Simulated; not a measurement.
# Cs₂CdCl₄: reflectivity and absorption

Cs₂CdCl₄, tetragonal, space group I4/mmm (No. 139); a = 5.260 Å and c = 16.880 Å. The run used PBE, from independent transitions between the bands, on a mesh of 6 × 6 × 6 k-points, with Gaussian lines of 0.25 eV full width. The curves follow from the dielectric function for the field along the optic axis.

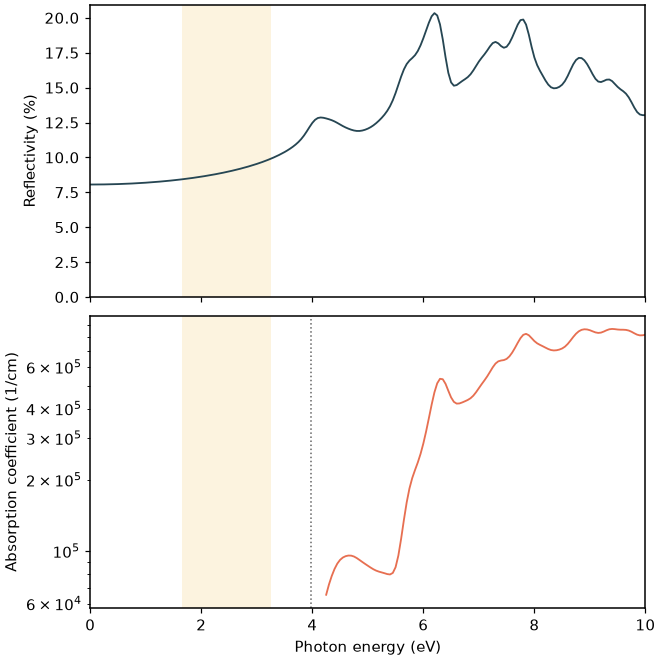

At normal incidence a surface in air reflects 8.6 % of light of 2.0 eV. The dotted line marks the smallest vertical gap on the mesh, 3.97 eV. The absorption curve is drawn from 4.2 eV on, since nearer the gap the width of the lines shapes it. At 5.0 eV the coefficient is 87000 per cm, so the intensity falls to 1/e within 115 nm. Visible light is shaded. All of it lies below the calculated gap, so a perfect crystal would be colourless at this level.

Small bumps, above all near the onset, can be left over from the k-mesh. Excitons are missing, so measured absorption is stronger near its onset. Local fields are left out too. The smallest gap of all, 3.39 eV on the mesh, is indirect; the weak absorption that sets in there needs phonons and is missing here. PBE as a rule gives too small gaps, so direct absorption probably starts at a higher energy in the real crystal.

The run (SCF and optical response, PBE, Cs2CdCl4, 7 atoms, k-mesh 6×6×6, cutoff 420 eV, dense mesh 6×6×6) took 60 s on 4 threads of Intel Xeon Platinum 8488C (Sapphire Rapids), shared host.
